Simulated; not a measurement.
The site moment computed for GdCl3, space group P6_3/m.

Computed with an electronic-structure code: PBEsol with U = 6 eV on Gd f; plane-wave spin-polarised DFT, collinear, default PAW files, self-consistent single point. Run with cutoff 420 eV, 4×4×4 k-mesh, Fermi-Dirac occupations, smearing width 0.1 eV, search for lower states off, initial order antiferro q=(0,0,1/2) +-+-, supercell matrix ([1, 0, 0], [0, 1, 0], [0, 0, 2]), start orbitals atoms, starting moments on Gd, summing to 0 μB. Functional: PBEsol with U = 6 eV on Gd f. The state is antiferromagnetic and need not be the lowest. The cell is a database entry; whether it is the phase that this substance takes at low temperature was not checked, so the results belong to this structure alone. The program's own search for lower states was off in the run that this rests on. The 4f shell is half filled, so it carries no orbital moment to first order.

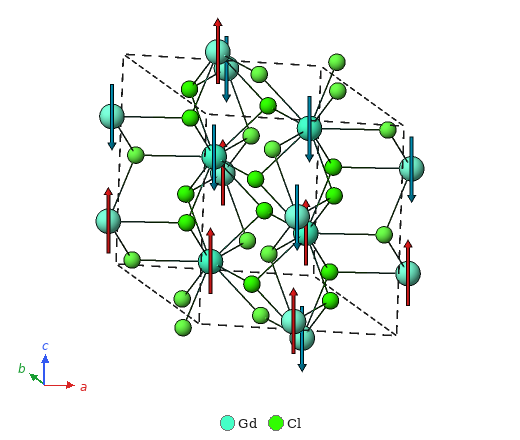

Site moment as arrows, the longest 6.99 μB. Up and down stand for the sign. Arrows give size and sign along the axis of quantisation, drawn up and down the page. The two directions have two colours. Some periodic images of atoms are drawn too.

**Question.** Describe the result.

Of the site moment by atom, the largest in size is 6.99 μB, on Gd1. By Hund's rule a half-filled 4f shell holds seven parallel spins, so Gd carries about 7 μB. Opposed moments of equal size cancel, so the cell has no net moment. Symmetry leaves 2 kinds of site among the 16 atoms, and equivalent atoms carry values of equal size.

The run (SCF, PBEsol+U, spin-polarised, GdCl3, 16 atoms, k-mesh 4×4×4, cutoff 420 eV) took 27 s on 4 threads of Arm Neoverse V1, shared host.

[Hosts, paths, dates, database ids (printed as entryN), source tags and the programs' standing remarks are cut or masked in the printed files.]

[Where a cell is said to come from a database of computed structures, the database is the Materials Project.]
